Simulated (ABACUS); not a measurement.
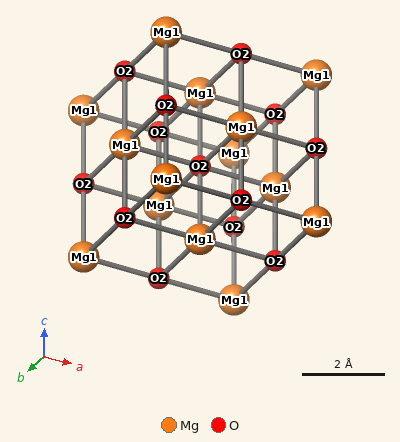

*The input geometry (ball-and-stick view of the cell 4 times as large as that of the calculation, set on its symmetry axes, seen at an oblique angle; atoms are numbered from 1 in the order of the input).*

Near neighbours in the crystal (not all of them lie inside the picture): Mg has 6 O at 2.10 Å; O has 6 Mg at 2.10 Å.

# MgO: band-structure run

System: MgO (2 atoms in the cell).
Method: Kohn-Sham DFT of a periodic cell, BP86, PseudoDojo NC SR 0.5 PBE standard, no spin polarisation (ABACUS 3.10.1).

The structure derives from a Materials Project entry. It belongs to a series of runs on one base structure; here: bands on the converged density.

### Input file
```
INPUT_PARAMETERS
suffix              MgO
calculation         nscf
basis_type          pw
pseudo_dir          ./
symmetry            -1
dft_functional      GGA_X_B88+GGA_C_P86
ecutwfc             84.0
pseudo_rcut         10
nspin               1
nbands              18
ks_solver           dav
smearing_method     fd
smearing_sigma      0.00367493
scf_thr             1e-08
scf_nmax            100
mixing_type         broyden
mixing_beta         0.7
init_chg            file
pw_diag_thr         1e-07
out_band            1
kpar                4
```

### File STRU
```
ATOMIC_SPECIES
Mg 24.3050 Mg.upf
O 15.9990 O.upf

LATTICE_CONSTANT
1.8897261246

LATTICE_VECTORS
0.0000000000 2.0970013950 2.0970013950
2.0970013950 0.0000000000 2.0970013950
2.0970013950 2.0970013950 0.0000000000

ATOMIC_POSITIONS
Direct

Mg
0.0
1
0.0000000000 0.0000000000 0.0000000000 1 1 1

O
0.0
1
0.5000000000 0.5000000000 0.5000000000 1 1 1
```

### File KPT
```
K_POINTS
12
Line
0.00000000 0.00000000 0.00000000 10 // G
0.50000000 0.00000000 0.50000000 10 // X
0.50000000 0.25000000 0.75000000 10 // W
0.37500000 0.37500000 0.75000000 10 // K
0.00000000 0.00000000 0.00000000 10 // G
0.50000000 0.50000000 0.50000000 10 // L
0.62500000 0.25000000 0.62500000 10 // U
0.50000000 0.25000000 0.75000000 10 // W
0.50000000 0.50000000 0.50000000 10 // L
0.37500000 0.37500000 0.75000000 1 // K
0.62500000 0.25000000 0.62500000 10 // U
0.50000000 0.00000000 0.50000000 1 // X
```

Hardware: 4 threads of AMD EPYC (Zen 5), 16 GiB of memory available, shared host.

Run as:
```bash
OMP_NUM_THREADS=1 mpirun -np 4 abacus > log
```

### Output
```
ABACUS v3.10.1

               Atomic-orbital Based Ab-initio Computation at UStc

 ------------------------------------------------------------------------------------

 READING GENERAL INFORMATION
                           global_out_dir = OUT.MgO/
                           global_in_card = INPUT
                               pseudo_dir = ./
                              orbital_dir =
                                    DSIZE = 4
                                    GSIZE = 1

 READING UNITCELL INFORMATION
                                    ntype = 2
                  lattice constant (Bohr) = 1.88973
              lattice constant (Angstrom) = 1

 READING ATOM TYPE 1
                               atom label = Mg
                      L=0, number of zeta = 1
                      L=1, number of zeta = 1
                      L=2, number of zeta = 1
             number of atom for this type = 1

 READING ATOM TYPE 2
                               atom label = O
                      L=0, number of zeta = 1
                      L=1, number of zeta = 1
                      L=2, number of zeta = 1
             number of atom for this type = 1

                        TOTAL ATOM NUMBER = 2
DIRECT COORDINATES
    atom                   x                   y                   z     mag                  vx                  vy                  vz
taud_Mg1            0.0000000000        0.0000000000        0.0000000000  0.0000        0.0000000000        0.0000000000        0.0000000000
taud_O1            0.5000000000        0.5000000000        0.5000000000  0.0000        0.0000000000        0.0000000000        0.0000000000

                          Volume (Bohr^3) = 124.458
                             Volume (A^3) = 18.4427

 Lattice vectors: (Cartesian coordinate: in unit of a_0)
                   +0              +2.097              +2.097
               +2.097                  +0              +2.097
               +2.097              +2.097                  +0
 Reciprocal vectors: (Cartesian coordinate: in unit of 2 pi/a_0)
            -0.238436           +0.238436           +0.238436
            +0.238436           -0.238436           +0.238436
            +0.238436           +0.238436           -0.238436
 The esolver type has been set to : ksdft_pw

                PAO radial cut off (Bohr) = 10

 Read in pseudopotential file is Mg.upf
                     pseudopotential type = NC
          exchange-correlation functional = PBE
                 nonlocal core correction = 0
                        valence electrons = 10
                                     lmax = 1
                           number of zeta = 3
                     number of projectors = 4
                           L of projector = 0
                           L of projector = 0
                           L of projector = 1
                           L of projector = 1
 XC functional updated to : GGA_X_B88+GGA_C_P86
          exchange-correlation functional = GGA_X_B88+GGA_C_P86
                PAO radial cut off (Bohr) = 10

 Read in pseudopotential file is O.upf
                     pseudopotential type = NC
          exchange-correlation functional = PBE
                 nonlocal core correction = 1
                        valence electrons = 6
                                     lmax = 2
                           number of zeta = 2
                     number of projectors = 5
                           L of projector = 0
                           L of projector = 0
                           L of projector = 1
                           L of projector = 1
                           L of projector = 2
 XC functional updated to : GGA_X_B88+GGA_C_P86
          exchange-correlation functional = GGA_X_B88+GGA_C_P86
     initial pseudo atomic orbital number = 9

 SETUP THE ELECTRONS NUMBER
            electron number of element Mg = 10
      total electron number of element Mg = 10
             electron number of element O = 6
       total electron number of element O = 6
            AUTOSET number of electrons:  = 16
                           occupied bands = 8
                                   NBANDS = 18
                                   NLOCAL = 18

%%%%%%%%%%%%%%%%%%%%%%%%%%%%%%%%%%%%%%%%%%%%%%%%%%%%%%%%%%%%%%%%%%%%%%%%%%%%%%%%%%%%%%%%%%%%%%%%%%%%%%%%%%
 Warning: the number of valence electrons in pseudopotential > 2 for Mg: [Ne] 3s2
 Pseudopotentials with additional electrons can yield (more) accurate outcomes, but may be less efficient.
 If you're confident that your chosen pseudopotential is appropriate, you can safely ignore this warning.
%%%%%%%%%%%%%%%%%%%%%%%%%%%%%%%%%%%%%%%%%%%%%%%%%%%%%%%%%%%%%%%%%%%%%%%%%%%%%%%%%%%%%%%%%%%%%%%%%%%%%%%%%%

 SETUP THE PLANE WAVE BASIS
 energy cutoff for charge/potential (unit:Ry) = 336
            fft grid for charge/potential = [ 36, 36, 36 ]
                        fft grid division = [ 1, 1, 1 ]
        big fft grid for charge/potential = [ 36, 36, 36 ]
                                     nbxx = 46656
                                     nrxx = 46656

 SETUP PLANE WAVES FOR CHARGE/POTENTIAL
                    number of plane waves = 12939
                         number of sticks = 733

 PARALLEL PW FOR CHARGE/POTENTIAL
     PROC   COLUMNS(POT)             PW
        1            733          12939
 --------------- sum -------------------
        1            733          12939
                            number of |g| = 180
                                  max |g| = 30.245
                                  min |g| = 0

----------- Double Check Mixing Parameters Begin ------------
mixing_type: broyden
mixing_beta: 0.7
mixing_gg0: 1
mixing_gg0_min: 0.1
mixing_ndim: 8
----------- Double Check Mixing Parameters End ------------

 SETUP K-POINTS
                                    nspin = 1
                                   nkstot = 102
K-POINTS DIRECT COORDINATES
 KPOINTS    DIRECT_X    DIRECT_Y    DIRECT_Z  WEIGHT
       1  0.00000000  0.00000000  0.00000000  1.0000
       2  0.05000000  0.00000000  0.05000000  1.0000
       3  0.10000000  0.00000000  0.10000000  1.0000
       4  0.15000000  0.00000000  0.15000000  1.0000
       5  0.20000000  0.00000000  0.20000000  1.0000
       6  0.25000000  0.00000000  0.25000000  1.0000
       7  0.30000000  0.00000000  0.30000000  1.0000
       8  0.35000000  0.00000000  0.35000000  1.0000
       9  0.40000000  0.00000000  0.40000000  1.0000
      10  0.45000000  0.00000000  0.45000000  1.0000
      11  0.50000000  0.00000000  0.50000000  1.0000
      12  0.50000000  0.02500000  0.52500000  1.0000
      13  0.50000000  0.05000000  0.55000000  1.0000
      14  0.50000000  0.07500000  0.57500000  1.0000
      15  0.50000000  0.10000000  0.60000000  1.0000
      16  0.50000000  0.12500000  0.62500000  1.0000
      17  0.50000000  0.15000000  0.65000000  1.0000
      18  0.50000000  0.17500000  0.67500000  1.0000
      19  0.50000000  0.20000000  0.70000000  1.0000
      20  0.50000000  0.22500000  0.72500000  1.0000
      21  0.50000000  0.25000000  0.75000000  1.0000
      22  0.48750000  0.26250000  0.75000000  1.0000
      23  0.47500000  0.27500000  0.75000000  1.0000
      24  0.46250000  0.28750000  0.75000000  1.0000
      25  0.45000000  0.30000000  0.75000000  1.0000
      26  0.43750000  0.31250000  0.75000000  1.0000
      27  0.42500000  0.32500000  0.75000000  1.0000
      28  0.41250000  0.33750000  0.75000000  1.0000
      29  0.40000000  0.35000000  0.75000000  1.0000
      30  0.38750000  0.36250000  0.75000000  1.0000
[... 72 further k points ...]

           k-point number in this process = 26
       minimum distributed K point number = 25

[... K-POINTS CARTESIAN COORDINATES: 26 rows ...]

[... K-POINTS DIRECT COORDINATES: 26 rows ...]

 SETUP PLANE WAVES FOR WAVE FUNCTIONS
     energy cutoff for wavefunc (unit:Ry) = 84
              fft grid for wave functions = [ 36, 36, 36 ]
                    number of plane waves = 2109
                         number of sticks = 211

 PARALLEL PW FOR WAVE FUNCTIONS
     PROC   COLUMNS(POT)             PW
        1            211           2109
 --------------- sum -------------------
        1            211           2109

 SETUP NONLOCAL PSEUDOPOTENTIALS IN PLANE WAVE BASIS
 Mg non-local projectors:
 projector 1 L=0
 projector 2 L=0
 projector 3 L=1
 projector 4 L=1
 O non-local projectors:
 projector 1 L=0
 projector 2 L=0
 projector 3 L=1
 projector 4 L=1
 projector 5 L=2
      TOTAL NUMBER OF NONLOCAL PROJECTORS = 21

 Init Non-Local PseudoPotential table :
 Init Non-Local-Pseudopotential done.

                                     npwx = 1639

 Make real space PAO into reciprocal space.
       max mesh points in Pseudopotential = 1001
     dq(describe PAO in reciprocal space) = 0.01
                                    max q = 1104

 number of pseudo atomic orbitals for Mg is 3
WARNING: norm of atomic wavefunction # 3 of atomic type Mg is 0.9998, renormalized

 number of pseudo atomic orbitals for O is 2

 -------------------------------------------
 NONSELF-CONSISTENT
 -------------------------------------------
                                 init_chg = file
 try to read charge from file
 Read in the charge density: OUT.MgO//MgO-CHARGE-DENSITY.restart

 PW ALGORITHM --------------- ION=   1  ELEC=   1--------------------------------
 k(1/102) Iter steps (avg)=9 threshold=1e-07
 k(2/102) Iter steps (avg)=9 threshold=1e-07
 k(3/102) Iter steps (avg)=9 threshold=1e-07
 k(4/102) Iter steps (avg)=9 threshold=1e-07
 k(5/102) Iter steps (avg)=11 threshold=1e-07
 k(6/102) Iter steps (avg)=12 threshold=1e-07
 k(7/102) Iter steps (avg)=14 threshold=1e-07
 k(8/102) Iter steps (avg)=23 threshold=1e-07
 k(9/102) Iter steps (avg)=21 threshold=1e-07
 k(10/102) Iter steps (avg)=14 threshold=1e-07
 k(11/102) Iter steps (avg)=13 threshold=1e-07
 k(12/102) Iter steps (avg)=18 threshold=1e-07
 k(13/102) Iter steps (avg)=20 threshold=1e-07
 k(14/102) Iter steps (avg)=23 threshold=1e-07
 k(15/102) Iter steps (avg)=27 threshold=1e-07
 k(16/102) Iter steps (avg)=21 threshold=1e-07
 k(17/102) Iter steps (avg)=19 threshold=1e-07
 k(18/102) Iter steps (avg)=19 threshold=1e-07
 k(19/102) Iter steps (avg)=20 threshold=1e-07
 k(20/102) Iter steps (avg)=17 threshold=1e-07
 k(21/102) Iter steps (avg)=17 threshold=1e-07
 k(22/102) Iter steps (avg)=17 threshold=1e-07
 k(23/102) Iter steps (avg)=17 threshold=1e-07
 k(24/102) Iter steps (avg)=18 threshold=1e-07
 k(25/102) Iter steps (avg)=18 threshold=1e-07
 k(26/102) Iter steps (avg)=17 threshold=1e-07
[... levels at 26 k points of this process ...]

 Density error is 0.00000000000
                          Error Threshold = 1.00000000000e-07
----------------------------------------------------------
     Energy           Rydberg                 eV
----------------------------------------------------------
 E_KohnSham     -152.2725674689      -2071.7745666660
 E_KS(sigma->0) -152.2725674689      -2071.7745666660
 E_Harris       -152.2725674689      -2071.7745666660
 E_band         -21.5583565964       -293.3164892271
 E_one_elec     -73.7633511932       -1003.6018798024
 E_Hartree      41.3416943643        562.4826083285
 E_xc           -24.6761450533       -335.7361773992
 E_Ewald        -95.1747655867       -1294.9191177929
 E_entropy(-TS) 0.0000000000         0.0000000000
 E_descf        0.0000000000         0.0000000000
 E_exx          0.0000000000         0.0000000000
 E_Fermi        0.8031772810         10.9277875263
----------------------------------------------------------

 charge density convergence is achieved
 final etot is -2071.7745667 eV
 EFERMI = 10.927787526 eV

 STATE ENERGY(eV) AND OCCUPATIONS    NSPIN == 1
 1/26 kpoint (Cartesian) = 0.0000 0.0000 0.0000 (1639 pws)
       1       -64.1780      0.0196078
       2       -30.9556      0.0196078
       3       -30.9556      0.0196078
       4       -30.9556      0.0196078
       5       -9.12756      0.0196078
       6        8.11494      0.0196078
       7        8.11494      0.0196078
       8        8.11494      0.0196078
       9        13.1035    2.47868e-21
      10        24.1935        0.00000
      11        24.1935        0.00000
      12        24.1935        0.00000
      13        28.1406        0.00000
      14        29.9908        0.00000
      15        29.9908        0.00000
      16        32.7591        0.00000
      17        32.7591        0.00000
      18        32.7591        0.00000

 2/26 kpoint (Cartesian) = 0.0000 0.023844 0.0000 (1635 pws)
       1       -64.1777      0.0196078
       2       -30.9577      0.0196078
       3       -30.9563      0.0196078
       4       -30.9563      0.0196078
       5       -9.09004      0.0196078
       6        7.91477      0.0196078
       7        8.07509      0.0196078
       8        8.07509      0.0196078
       9        13.3309    2.62588e-23
      10        23.6412        0.00000
      11        24.2805        0.00000
      12        24.2805        0.00000
      13        28.8630        0.00000
      14        29.2963        0.00000
      15        30.0690        0.00000
      16        32.8847        0.00000
      17        32.8847        0.00000
      18        33.3856        0.00000

 3/26 kpoint (Cartesian) = 0.0000 0.047687 0.0000 (1619 pws)
       1       -64.1768      0.0196078
       2       -30.9637      0.0196078
       3       -30.9584      0.0196078
       4       -30.9584      0.0196078
       5       -8.98079      0.0196078
       6        7.41094      0.0196078
       7        7.96187      0.0196078
       8        7.96187      0.0196078
       9        13.9178    2.09691e-28
      10        22.5599        0.00000
      11        24.5287        0.00000
      12        24.5287        0.00000
      13        27.9706        0.00000
      14        30.3028        0.00000
      15        30.4547        0.00000
      16        33.2642        0.00000
      17        33.2642        0.00000
      18        34.4991        0.00000

 4/26 kpoint (Cartesian) = 0.0000 0.071531 0.0000 (1607 pws)
       1       -64.1755      0.0196078
       2       -30.9728      0.0196078
       3       -30.9617      0.0196078
       4       -30.9617      0.0196078
       5       -8.80960      0.0196078
       6        6.77024      0.0196078
       7        7.79243      0.0196078
       8        7.79243      0.0196078
       9        14.7005    3.33631e-35
      10        21.4380        0.00000
      11        24.9032        0.00000
      12        24.9032        0.00000
      13        26.5341        0.00000
      14        30.6896        0.00000
      15        32.4270        0.00000
      16        33.9031        0.00000
      17        33.9031        0.00000
      18        35.5347        0.00000

 5/26 kpoint (Cartesian) = 0.0000 0.095374 0.0000 (1623 pws)
       1       -64.1738      0.0196078
       2       -30.9840      0.0196078
       3       -30.9658      0.0196078
       4       -30.9658      0.0196078
       5       -8.59222      0.0196078
       6        6.11049      0.0196078
       7        7.58970      0.0196078
       8        7.58970      0.0196078
       9        15.5611    1.11639e-42
      10        20.4117    8.23981e-85
      11        25.1364        0.00000
      12        25.3566        0.00000
      13        25.3566        0.00000
      14        31.2240        0.00000
      15        34.6437        0.00000
      16        34.8009        0.00000
      17        34.8009        0.00000
      18        36.2349        0.00000

 6/26 kpoint (Cartesian) = 0.0000 0.11922 0.0000 (1612 pws)
       1       -64.1719      0.0196078
       2       -30.9959      0.0196078
       3       -30.9704      0.0196078
       4       -30.9704      0.0196078
       5       -8.34927      0.0196078
       6        5.50009      0.0196078
       7        7.37746      0.0196078
       8        7.37746      0.0196078
       9        16.4203    3.84280e-50
      10        19.5222    4.38395e-77
      11        23.8624        0.00000
      12        25.8405        0.00000
      13        25.8405        0.00000
      14        31.8964        0.00000
      15        35.9361        0.00000
      16        35.9361        0.00000
      17        36.3919        0.00000
      18        37.0631        0.00000

[... levels at 20 further k points ...]

 --------------------------------------------
 !FINAL_ETOT_IS -2071.774566666032 eV
 --------------------------------------------

 Output bands in file: OUT.MgO/BANDS_1.dat
```

### Standard output
```
ABACUS
v3.10.1

               Atomic-orbital Based Ab-initio Computation at UStc

 dft_functional readin is: GGA_X_B88+GGA_C_P86
 dft_functional in pseudopot file is: PBE
 Please make sure this is what you need
 dft_functional readin is: GGA_X_B88+GGA_C_P86
 dft_functional in pseudopot file is: PBE
 Please make sure this is what you need

%%%%%%%%%%%%%%%%%%%%%%%%%%%%%%%%%%%%%%%%%%%%%%%%%%%%%%%%%%%%%%%%%%%%%%%%%%%%%%%%%%%%%%%%%%%%%%%%%%%%%%%%%
 Warning: the number of valence electrons in pseudopotential > 2 for Mg: [Ne] 3s2
 Pseudopotentials with additional electrons can yield (more) accurate outcomes, but may be less efficient.
 If you're confident that your chosen pseudopotential is appropriate, you can safely ignore this warning.
%%%%%%%%%%%%%%%%%%%%%%%%%%%%%%%%%%%%%%%%%%%%%%%%%%%%%%%%%%%%%%%%%%%%%%%%%%%%%%%%%%%%%%%%%%%%%%%%%%%%%%%%%

 UNIFORM GRID DIM        : 36 * 36 * 36
 UNIFORM GRID DIM(BIG)   : 36 * 36 * 36
func,idGGA_X_B88 106
func,idGGA_C_P86 132
 ---------------------------------------------------------
 ---------------------------------------------------------
 SPIN    KPOINTS         PROCESSORS  THREADS
 1       102             4           4
 ---------------------------------------------------------
 Use plane wave basis
 ---------------------------------------------------------
 ELEMENT NATOM       XC
 Mg      1
 O       1
 ---------------------------------------------------------
 Initial plane wave basis and FFT box
 ---------------------------------------------------------
 -------------------------------------------
 NONSELF-CONSISTENT :
 -------------------------------------------
 START CHARGE      : file
 ITER       ETOT/eV          EDIFF/eV         DRHO     TIME/s
 DA1     -2.07177457e+03   0.00000000e+00   0.0000e+00   2.43
```

### Results in brief

```json
{"quantity": "outcome", "value": "converged"}
{"quantity": "space group (tolerance 0.01 Å)", "value": "Fm-3m (225)"}
{"quantity": "electrons treated", "value": "16"}
{"quantity": "Fermi energy of the self-consistent step", "value": "10.844 eV"}
{"quantity": "gap on the band path", "value": "4.99 eV"}
{"quantity": "wall time", "value": "2.7 s (CPU time 11 s)"}
{"quantity": "peak memory", "value": "0.36 GiB"}
```
